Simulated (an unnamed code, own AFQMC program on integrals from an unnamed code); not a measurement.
# B₃H (singlet): AFQMC on the coupled-cluster ladder, cc-pVDZ

Aim: compute B₃H (singlet) with auxiliary-field quantum Monte Carlo on the same integrals as coupled cluster, and set the energies side by side.

Computed with the unnamed code, Gaussian basis, and an in-house AFQMC program on its integrals; all values are calculated. Level: cc-pVDZ, frozen cores.

The runs, in order: PBE (unrestricted); r2SCAN (unrestricted); PBE0 (unrestricted); B3LYP (unrestricted); wB97M-V (unrestricted); B2PLYP (unrestricted); CCSD(T) on RHF; CCSDT(Q) on RHF; CCSD(T) on RHF; CCSD(T) on RHF; Phaseless AFQMC, CISD trial on RHF; Phaseless AFQMC, single-determinant trial on RHF; Free-projection AFQMC, CISD trial on RHF; UHF; CCSD(T) on UHF; CCSDT(Q) on UHF; Phaseless AFQMC, single-determinant trial on UHF; Free-projection AFQMC, CISD trial on UHF.

5 further runs of the same task are left out: 5 that didn't finish.

### Step 1. What is computed

The geometry is a PBE0/def2-TZVP stationary point (not a proven minimum).

4 atoms, charge 0, spin multiplicity 1.

Atoms are counted from 1 here; the program's logs count them from 0.

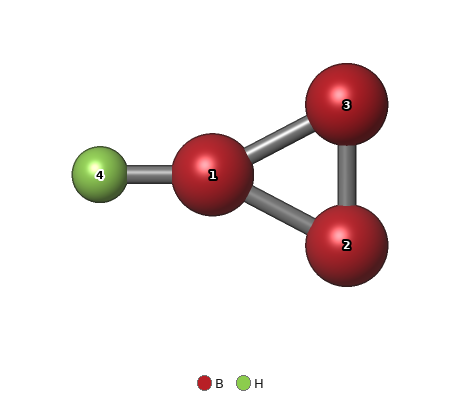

The geometry (boron red, hydrogen green); atoms are numbered from 1 in the order of the file.

Coordinates:

```xyz
4
charge 0, multiplicity 1
B     0.00000    0.00000    0.87794
B     0.00000   -0.74402   -0.53511
B     0.00000    0.74402   -0.53511
H     0.00000    0.00000    2.06240
```

### Step 2. PBE (unrestricted)

The input, in.yaml:

```yaml
crystal:
  periodic: [false, false, false]
  atoms:
    - {symbol: B, position_ang: [0.000000, 0.000000, 0.877935]}
    - {symbol: B, position_ang: [0.000000, -0.744017, -0.535109]}
    - {symbol: B, position_ang: [0.000000, 0.744017, -0.535109]}
    - {symbol: H, position_ang: [0.000000, 0.000000, 2.062404]}
basis:
  gaussian: {orbitals: cc-pVDZ}
magnetization: {spin_polarized: true, initial_magnetization: 0}
hamiltonian: {xc: {name: PBE}}
output: {orbitals: {seedname: orbitals}}
```

The run is started by

```
dft run in.yaml --threads 1 --pin off --events-out ev --progress --plain --max-ram 1843MiB
```

Output:

```text
Functional definition: PBE
  name "PBE"
  cite "Perdew, Burke & Ernzerhof, Phys. Rev. Lett. 77, 3865 (1996) doi:10.1103/PhysRevLett.77.3865"
  parent pbe
  parameter kappa = 0.804
  parameter beta = 0.06672455060314922
  exchange = pbe_x(kappa = kappa, mu = beta*pi^2/3)
  correlation = pbe_c(beta = beta)
520 factors; their error is unknown
mean field evaluation 1: about -2029.4548 eV, gradient 2.7e1 eV
mean field evaluation 2: about -2021.0849 eV, gradient 3.8e1 eV
mean field evaluation 4: about -2035.6624 eV, gradient 4.2e0 eV
mean field evaluation 8: about -2035.7630 eV, gradient 1.8e-2 eV
mean field evaluation 16: about -2034.0636 eV, gradient 6.4e0 eV
mean field evaluation 32: about -2035.0139 eV, gradient 4.0e0 eV
mean field -2035.76297198 eV, -74.8129093307 hartree, gradient 9.8e-6 eV, S^2 0.000000; 6 other end points of the search recorded, 0 dependent functions left out
reference -2035.76300073 eV, -74.8129103870 hartree; 8, 8 occupied and 39, 39 virtual orbitals, 520 factors
Total energy: -2035.76300073 eV, -74.8129103870 hartree
```

Run time: 2 s. Hardware: 1 thread of Arm Neoverse V1, shared host.

From the report: ⟨S²⟩ of the determinant 0.000 (pure singlet: 0.00).

### Step 3. r2SCAN (unrestricted)

Edit in.yaml of step 2 so:

```diff
@@ -10,3 +10,2 @@
 magnetization: {spin_polarized: true, initial_magnetization: 0}
-hamiltonian: {xc: {name: PBE}}
-output: {orbitals: {seedname: orbitals}}
+hamiltonian: {xc: {name: r2SCAN}}
```

The command is unchanged.

Output (excerpt; [...] marks lines left out):

```text
Functional definition: r2SCAN
  name "r2SCAN"
  cite "Furness, Kaplan, Ning, Perdew & Sun, J. Phys. Chem. Lett. 11, 8208 (2020) doi:10.1021/acs.jpclett.0c02405"
  cite "Furness, Kaplan, Ning, Perdew & Sun, J. Phys. Chem. Lett. 11, 9248 (2020) doi:10.1021/acs.jpclett.0c03077"
  parent r2scan
[...]
520 factors; their error is unknown
[...]
mean field -2037.62087036 eV, -74.8811858366 hartree, gradient 9.2e-6 eV, S^2 0.085195; 10 other end points of the search recorded, 0 dependent functions left out
reference -2037.62087956 eV, -74.8811861749 hartree; 8, 8 occupied and 39, 39 virtual orbitals, 520 factors
Total energy: -2037.62087956 eV, -74.8811861749 hartree
```

Wall time 12 s (1 thread of Arm Neoverse V1, shared host).

From the report: ⟨S²⟩ of the determinant 0.085 (pure singlet: 0.00).

### Step 4. PBE0 (unrestricted)

Edit in.yaml of step 3 so:

```diff
@@ -10,2 +10,3 @@
 magnetization: {spin_polarized: true, initial_magnetization: 0}
-hamiltonian: {xc: {name: r2SCAN}}
+hamiltonian: {xc: {name: PBE0}}
+output: {orbitals: {seedname: orbitals}}
```

Launched as before.

Output:

```text
Functional definition: PBE0
  name "PBE0"
  cite "Adamo & Barone, J. Chem. Phys. 110, 6158 (1999) doi:10.1063/1.478522"
  cite "Perdew, Burke & Ernzerhof, Phys. Rev. Lett. 77, 3865 (1996) doi:10.1103/PhysRevLett.77.3865"
  parent pbe
  parameter a = 0.25
  parameter kappa = 0.804
  parameter beta = 0.06672455060314922
  exchange = (1 - a)*pbe_x(kappa = kappa, mu = beta*pi^2/3) + a*exact_x
  correlation = pbe_c(beta = beta)
520 factors; their error is unknown
mean field evaluation 1: about -2033.0818 eV, gradient 2.0e1 eV
mean field evaluation 2: about -2032.5705 eV, gradient 2.1e1 eV
mean field evaluation 4: about -2035.9648 eV, gradient 7.6e-1 eV
mean field evaluation 8: about -2035.9431 eV, gradient 7.7e-3 eV
mean field evaluation 16: about -2035.9431 eV, gradient 3.3e-5 eV
mean field -2035.94306402 eV, -74.8195275908 hartree, gradient 3.6e-6 eV, S^2 0.000000; 3 other end points of the search recorded, 0 dependent functions left out
reference -2035.94308525 eV, -74.8195283711 hartree; 8, 8 occupied and 39, 39 virtual orbitals, 520 factors
Total energy: -2035.94308525 eV, -74.8195283711 hartree
```

Run time: 2.3 s. Hardware: 1 thread of Arm Neoverse V1, shared host.

From the report: ⟨S²⟩ of the determinant 0.000 (pure singlet: 0.00).

### Step 5. B3LYP (unrestricted)

Edit in.yaml of step 4 so:

```diff
@@ -10,3 +10,2 @@
 magnetization: {spin_polarized: true, initial_magnetization: 0}
-hamiltonian: {xc: {name: PBE0}}
-output: {orbitals: {seedname: orbitals}}
+hamiltonian: {xc: {name: B3LYP}}
```

The command is unchanged.

Output (excerpt; [...] marks lines left out):

```text
Functional definition: B3LYP
  name "B3LYP"
  cite "Stephens, Devlin, Chabalowski & Frisch, J. Phys. Chem. 98, 11623 (1994) doi:10.1021/j100096a001"
  cite "Becke, Phys. Rev. A 38, 3098 (1988) doi:10.1103/PhysRevA.38.3098"
  cite "Lee, Yang & Parr, Phys. Rev. B 37, 785 (1988) doi:10.1103/PhysRevB.37.785"
  cite "Vosko, Wilk & Nusair, Can. J. Phys. 58, 1200 (1980) doi:10.1139/p80-159"
[...]
520 factors; their error is unknown
[...]
mean field -2039.16305478 eV, -74.9378600688 hartree, gradient 2.0e-5 eV, S^2 0.000000; 3 other end points of the search recorded, 0 dependent functions left out
reference -2039.16325321 eV, -74.9378673608 hartree; 8, 8 occupied and 39, 39 virtual orbitals, 520 factors
Total energy: -2039.16325321 eV, -74.9378673608 hartree
```

Wall time 2.4 s (1 thread of Arm Neoverse V1, shared host).

From the report: ⟨S²⟩ of the determinant 0.000 (pure singlet: 0.00).

### Step 6. wB97M-V (unrestricted)

Edit in.yaml of step 5 so:

```diff
@@ -10,2 +10,3 @@
 magnetization: {spin_polarized: true, initial_magnetization: 0}
-hamiltonian: {xc: {name: B3LYP}}
+hamiltonian: {xc: {name: wB97M-V}}
+output: {orbitals: {seedname: orbitals}}
```

Same command.

Output (excerpt; [...] marks lines left out):

```text
Functional definition: wB97M-V
  name "wB97M-V"
  cite "Mardirossian & Head-Gordon, J. Chem. Phys. 144, 214110 (2016) doi:10.1063/1.4952647"
  cite "Becke, J. Chem. Phys. 107, 8554 (1997) doi:10.1063/1.475007"
  cite "Vydrov & Van Voorhis, J. Chem. Phys. 133, 244103 (2010) doi:10.1063/1.3521275"
  # Of w^i u^j: cxij and so on, Table III.
[...]
  gx(w, u) = 1 - cx + cx01*u + cx10*w
  gss(w, u) = css00 + css04*u^4 + css10*w + css20*w^2 + css43*w^4*u^3
  gos(w, u) = cos00 + cos10*w + (cos20 + cos21*u)*w^2 + (cos60 + cos61*u)*w^6
[...]
      + integral(e_c_pw_mod_opposite_spin*gos(b97_w_opposite, b97_u_opposite)) + vv10(b, c)
520 factors; their error is unknown
158 factors; integrals over basis functions are off by at most 4.4e-6 eV
[...]
mean field -2037.86257909 eV, -74.8900684686 hartree, gradient 1.2e-5 eV, S^2 0.000000; 3 other end points of the search recorded, 0 dependent functions left out
reference -2037.86261192 eV, -74.8900696754 hartree; 8, 8 occupied and 39, 39 virtual orbitals, 520 factors
Total energy: -2037.86261192 eV, -74.8900696754 hartree
```

Run time: 10 s. Hardware: 1 thread of Arm Neoverse V1, shared host.

From the report: ⟨S²⟩ of the determinant 0.000 (pure singlet: 0.00).

### Step 7. B2PLYP (unrestricted)

Edit in.yaml of step 6 so:

```diff
@@ -10,3 +10,3 @@
 magnetization: {spin_polarized: true, initial_magnetization: 0}
-hamiltonian: {xc: {name: wB97M-V}}
-output: {orbitals: {seedname: orbitals}}
+hamiltonian: {xc: {name: B2PLYP}}
+correlation: {electrons: outside_noble_gas}
```

The command is unchanged.

Output (excerpt; [...] marks lines left out):

```text
Functional definition: B2PLYP
  name "B2PLYP"
  cite "Grimme, J. Chem. Phys. 124, 034108 (2006) doi:10.1063/1.2148954"
  cite "Becke, Phys. Rev. A 38, 3098 (1988) doi:10.1103/PhysRevA.38.3098"
  cite "Lee, Yang & Parr, Phys. Rev. B 37, 785 (1988) doi:10.1103/PhysRevB.37.785"
[...]
441 factors; integrals over basis functions are off by at most 9.0e-4 eV
[...]
mean field -2034.04513311 eV, -74.7497799166 hartree, gradient 1.4e-6 eV, S^2 0.239484; 9 other end points of the search recorded, 0 dependent functions left out
3 core orbitals not correlated: weight in the atoms' cores, before any rotation towards them, 1.000 or more for the frozen orbitals, at most 0.000 for the correlated occupied ones
reference -2034.04525870 eV, -74.7497845320 hartree; 5, 5 occupied and 39, 39 virtual orbitals, 441 factors
second order -8.89443537 eV of doubles, -0.00000000 eV of singles
Total energy: -2036.44675625 eV, -74.8380379392 hartree
```

It took 5.5 s on 1 thread of Arm Neoverse V1, shared host.

From the report: ⟨S²⟩ of the determinant 0.239 (pure singlet: 0.00).

### Step 8. CCSD(T) on RHF

Edit in.yaml of step 7 so:

```diff
@@ -9,4 +9,3 @@
   gaussian: {orbitals: cc-pVDZ}
-magnetization: {spin_polarized: true, initial_magnetization: 0}
-hamiltonian: {xc: {name: B2PLYP}}
-correlation: {electrons: outside_noble_gas}
+magnetization: {spin_polarized: false}
+correlation: {method: ccsd_t, electrons: outside_noble_gas, hamiltonian_folder: ham}
```

Same command.

Output (excerpt; [...] marks lines left out):

```text
Functional definition: HF
  name "HF"
  cite "Fock, Z. Phys. 61, 126 (1930) doi:10.1007/BF01340294"
  parent pbe
[...]
441 factors; integrals over basis functions are off by at most 9.0e-4 eV
[...]
mean field -2024.27868015 eV, -74.3908693902 hartree, gradient 2.0e-6 eV, S^2 0.000000; 0 other end points of the search recorded, 0 dependent functions left out; unrestricted orbitals would lower it
3 core orbitals not correlated: weight in the atoms' cores, before any rotation towards them, 1.000 or more for the frozen orbitals, at most 0.000 for the correlated occupied ones
reference -2024.27868015 eV, -74.3908693902 hartree; 5, 5 occupied and 39, 39 virtual orbitals, 441 factors
second order -6.97256601 eV of doubles, -0.00000000 eV of singles
cycle   1  -6.99423504 eV  change   -2.2e-2 eV  update   1.2e-1
[...]
cycle  12  -7.50701552 eV  change    1.1e-5 eV  update   8.8e-6
perturbative correction -0.62920932 eV, -0.0231230161 hartree
Total energy: -2032.41490500 eV, -74.6898701383 hartree
```

Run time: 0.57 s. Hardware: 1 thread of Arm Neoverse V1, shared host.

From the report: correlation -8.1362 eV; T1 0.040; largest double amplitude 0.14.

This run also writes the integrals to the folder ham.

### Step 9. CCSDT(Q) on RHF

Edit in.yaml of step 8 so:

```diff
@@ -10,2 +10,2 @@
 magnetization: {spin_polarized: false}
-correlation: {method: ccsd_t, electrons: outside_noble_gas, hamiltonian_folder: ham}
+correlation: {method: ccsdt_q, electrons: outside_noble_gas}
```

Launched as before.

Output (excerpt; [...] marks lines left out):

```text
Functional definition: HF
  name "HF"
  cite "Fock, Z. Phys. 61, 126 (1930) doi:10.1007/BF01340294"
  parent pbe
[...]
859 factors; integrals over basis functions are off by at most 2.1e-7 eV
[...]
mean field -2024.27869272 eV, -74.3908698522 hartree, gradient 2.0e-6 eV, S^2 0.000000; 0 other end points of the search recorded, 0 dependent functions left out; unrestricted orbitals would lower it
3 core orbitals not correlated: weight in the atoms' cores, before any rotation towards them, 1.000 or more for the frozen orbitals, at most 0.000 for the correlated occupied ones
reference -2024.27869272 eV, -74.3908698522 hartree; 5, 5 occupied and 39, 39 virtual orbitals, 859 factors
second order -6.97257903 eV of doubles, -0.00000000 eV of singles
cycle   1  -6.99422342 eV  change   -2.2e-2 eV  update   1.5e-1
[...]
cycle  19  -8.14149521 eV  change   -5.3e-7 eV  update   6.3e-7
perturbative correction -0.06731320 eV, -0.0024737145 hartree
Total energy: -2032.48750113 eV, -74.6925379972 hartree
```

It took 11 s on 1 thread of Arm Neoverse V1, shared host; peak memory 0.26 GiB.

From the report: correlation -8.2088 eV; T1 0.045; largest double amplitude 0.18.

### Step 10. CCSD(T) on RHF

Edit in.yaml of step 9 so:

```diff
@@ -8,4 +8,4 @@
 basis:
-  gaussian: {orbitals: cc-pVDZ}
+  gaussian: {orbitals: def2-TZVPP}
 magnetization: {spin_polarized: false}
-correlation: {method: ccsdt_q, electrons: outside_noble_gas}
+correlation: {method: ccsd_t, electrons: outside_noble_gas}
```

Same command.

Output (excerpt; [...] marks lines left out):

```text
Functional definition: HF
  name "HF"
  cite "Fock, Z. Phys. 61, 126 (1930) doi:10.1007/BF01340294"
  parent pbe
[...]
653 factors; integrals over basis functions are off by at most 1.8e-3 eV
[...]
mean field -2024.76915057 eV, -74.4088938455 hartree, gradient 8.3e-6 eV, S^2 0.000000; 1 other end points of the search recorded, 0 dependent functions left out; unrestricted orbitals would lower it
determinant -2024.76915057 eV, -74.4088938455 hartree, with singles and doubles -2033.49996478 eV, -74.7297453499 hartree
determinant -2021.33396888 eV, -74.2826532470 hartree, with singles and doubles -2029.23274747 eV, -74.5729280062 hartree
3 core orbitals not correlated: weight in the atoms' cores, before any rotation towards them, 1.000 or more for the frozen orbitals, at most 0.000 for the correlated occupied ones
reference -2024.76915057 eV, -74.4088938455 hartree; 5, 5 occupied and 99, 99 virtual orbitals, 653 factors
second order -8.20830241 eV of doubles, -0.00000000 eV of singles
cycle   1  -8.53631122 eV  change   -3.8e-1 eV  update   2.5e-2
[...]
cycle  11  -8.56891826 eV  change   -2.3e-6 eV  update   2.7e-6
perturbative correction -0.75672327 eV, -0.0278090674 hartree
Total energy: -2034.09479210 eV, -74.7516048507 hartree
```

Wall time 3.4 s (1 thread of Arm Neoverse V1, shared host); peak memory 0.31 GiB.

From the report: correlation -9.3256 eV; T1 0.037; largest double amplitude 0.13.

### Step 11. CCSD(T) on RHF

Edit in.yaml of step 10 so:

```diff
@@ -8,3 +8,3 @@
 basis:
-  gaussian: {orbitals: def2-TZVPP}
+  gaussian: {orbitals: "def2-QZVPP.json"}
 magnetization: {spin_polarized: false}
```

The command is unchanged.

Output (excerpt; [...] marks lines left out):

```text
Functional definition: HF
  name "HF"
  cite "Fock, Z. Phys. 61, 126 (1930) doi:10.1007/BF01340294"
  parent pbe
[...]
1214 factors; integrals over basis functions are off by at most 1.1e-3 eV
[...]
mean field -2024.84886455 eV, -74.4118232802 hartree, gradient 4.7e-6 eV, S^2 0.000000; 1 other end points of the search recorded, 0 dependent functions left out; unrestricted orbitals would lower it
determinant -2024.84886455 eV, -74.4118232802 hartree, with singles and doubles -2034.03863228 eV, -74.7495410155 hartree
determinant -2021.41247386 eV, -74.2855382516 hartree, with singles and doubles -2029.78134387 eV, -74.5930885520 hartree
3 core orbitals not correlated: weight in the atoms' cores, before any rotation towards them, 1.000 or more for the frozen orbitals, at most 0.000 for the correlated occupied ones
reference -2024.84886455 eV, -74.4118232802 hartree; 5, 5 occupied and 193, 193 virtual orbitals, 1214 factors
second order -8.66779153 eV of doubles, -0.00000000 eV of singles
cycle   1  -8.84269623 eV  change   -5.2e-1 eV  update   2.9e-2
[...]
cycle  11  -8.89684833 eV  change   -5.0e-6 eV  update   4.1e-6
perturbative correction -0.79234493 eV, -0.0291181390 hartree
Total energy: -2034.53805781 eV, -74.7678945649 hartree
```

Run time: 20 s. Hardware: 1 thread of Arm Neoverse V1, shared host; peak memory 1.3 GiB.

From the report: correlation -9.6892 eV; T1 0.036; largest double amplitude 0.12.

### Step 12. Phaseless AFQMC, CISD trial on RHF

It reads the integrals that the CCSD(T) run on this determinant wrote.

The run is started by

```
afqmc ham --method phaseless --trial cisd --walkers 60 --populations 1 --least-time 40 --time-step 0.005 --steps-per-block 50 --equilibration-blocks 28 --max-blocks 300 --target-error 0.00038 --factor-cut 1e-05 --seed 6797 --release-times 0.24,0.51,0.99,1.62,2.4 --release-step 0.03 --release-every 4 --taylor-order 6
```

Output:

```text
orbitals 44  electrons 5 5  factors 366 of 441
reference energy -74.39086939 Eh
CCSD correlation -0.27587768 Eh in 15 cycles, weight of the determinant in the CISD state 0.8044
energy of the start -74.666747 Eh
 block  time / (1/Eh)  mean weight  energy / Eh
     1     0.250  0.9983  -74.662322
     2     0.500  0.9993  -74.665659
     3     0.750  1.0008  -74.672065
     4     1.000  1.0007  -74.672631
     5     1.250  1.0016  -74.672946
     6     1.500  0.9986  -74.678543
     7     1.750  1.0006  -74.691588
     8     2.000  0.9993  -74.699631
     9     2.250  0.9990  -74.699671
    10     2.500  0.9998  -74.699980
    17     4.250  1.0000  -74.676892
    25     6.250  0.9989  -74.680960
    33     8.250  1.0000  -74.696706
    41    10.250  1.0009  -74.690307
    49    12.250  1.0009  -74.680942
    57    14.250  1.0000  -74.715632
    65    16.250  0.9978  -74.687045
    73    18.250  0.9996  -74.686526
    81    20.250  1.0015  -74.682525
    89    22.250  0.9986  -74.685124
    97    24.250  0.9999  -74.717872
   105    26.250  1.0010  -74.696069
   113    28.250  0.9972  -74.705964
   121    30.250  0.9964  -74.698314
   129    32.250  0.9986  -74.677398
   137    34.250  0.9990  -74.697383
   145    36.250  1.0003  -74.680819
   153    38.250  0.9989  -74.687865
   161    40.250  1.0007  -74.674856
   169    42.250  1.0015  -74.702225
   177    44.250  0.9994  -74.679644
   185    46.250  1.0006  -74.680341
   193    48.250  0.9986  -74.682643
   201    50.250  1.0008  -74.689896
   209    52.250  1.0004  -74.684969
   217    54.250  0.9979  -74.682445
   225    56.250  0.9994  -74.691600
   233    58.250  0.9988  -74.683746
   241    60.250  0.9995  -74.735806
   249    62.250  1.0005  -74.681400
   257    64.250  0.9981  -74.697357
   265    66.250  0.9977  -74.693677
   273    68.250  1.0002  -74.687342
   281    70.250  0.9988  -74.682974
   289    72.250  1.0004  -74.686110
   297    74.250  0.9997  -74.683803
   305    76.250  0.9986  -74.676303
   313    78.250  0.9993  -74.685999
   321    80.250  0.9993  -74.683256
blocks merged  error / Eh  count
     1  0.000709  300
     2  0.000906  150
     4  0.001102  75
     8  0.001320  37
    16  0.001674  18
    32  0.001786  9
released: time / (1/Eh)  energy / Eh  error  mean overlap
  0.24  -74.689715  0.001883  0.9988
  0.51  -74.690098  0.001156  0.9943
  0.99  -74.690293  0.001307  0.9708
  1.62  -74.692765  0.001817  0.9773
  2.40  -74.692672  0.001648  0.9795
energy -74.689320 +/- 0.001674 Eh
```

Energy -2032.3999 ± 0.0456 eV. The run doesn't count as converged. Caveats: constraint bias not in the error; error not settled; error above the target.

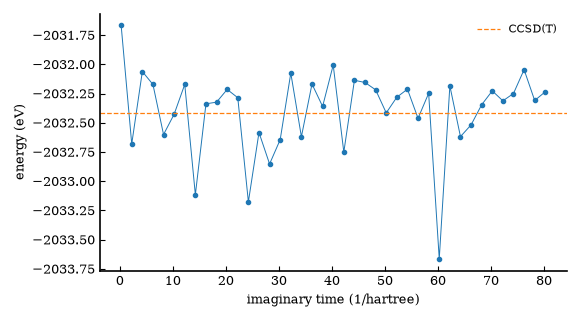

Block energies along the walk.

(Part 1 of 2 ends here.)
